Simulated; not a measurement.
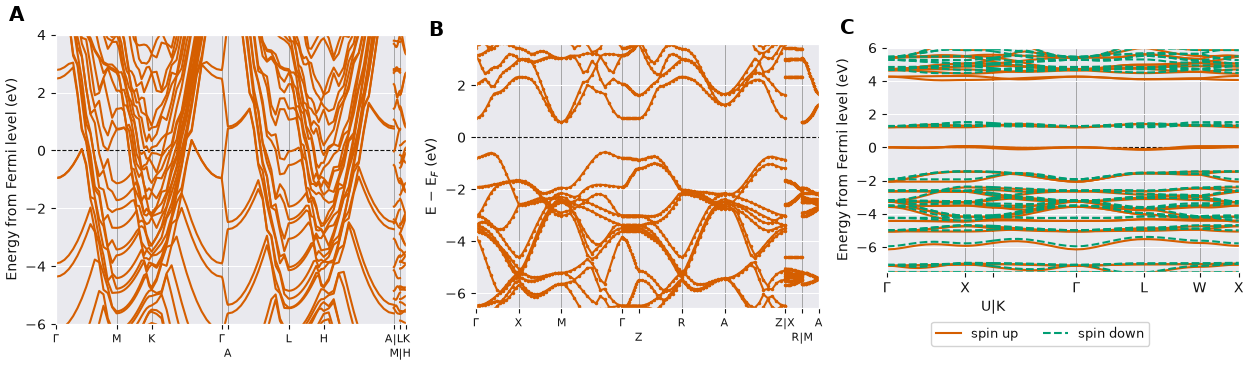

Three computed band structures (energies from the Fermi level, put mid-gap where there is a gap).

**Match each plot to its system.**
1. SnGe₃O₄, space group P4mm (No. 99), 8 atoms in the cell; PBE, the program
2. VCoC₆N₆, space group Fm-3m (No. 225), 14 atoms in the cell; PBE, the program
3. Si₃Ge₂, space group P-6m2, 10 atoms in the cell; PBE, the program

A is 3 (Si₃Ge₂: metal, path Γ–M–K–Γ–A–L–H–A|L–M|H–K); B is 1 (SnGe₃O₄: gap 1.1 eV, path Γ–X–M–Γ–Z–R–A–Z|X–R|M–A); C is 2 (VCoC₆N₆: half-metal, path Γ–X–U|K–Γ–L–W–X).

Timing: 3 timed runs behind this (inputs of 8 to 14 atoms) took 4.8 to 7.3 min of wall time each, on one thread of Intel Xeon at 2.5 GHz (Skylake/Cascade Lake). The hosts were shared, so the times are rough. The program was a development build.
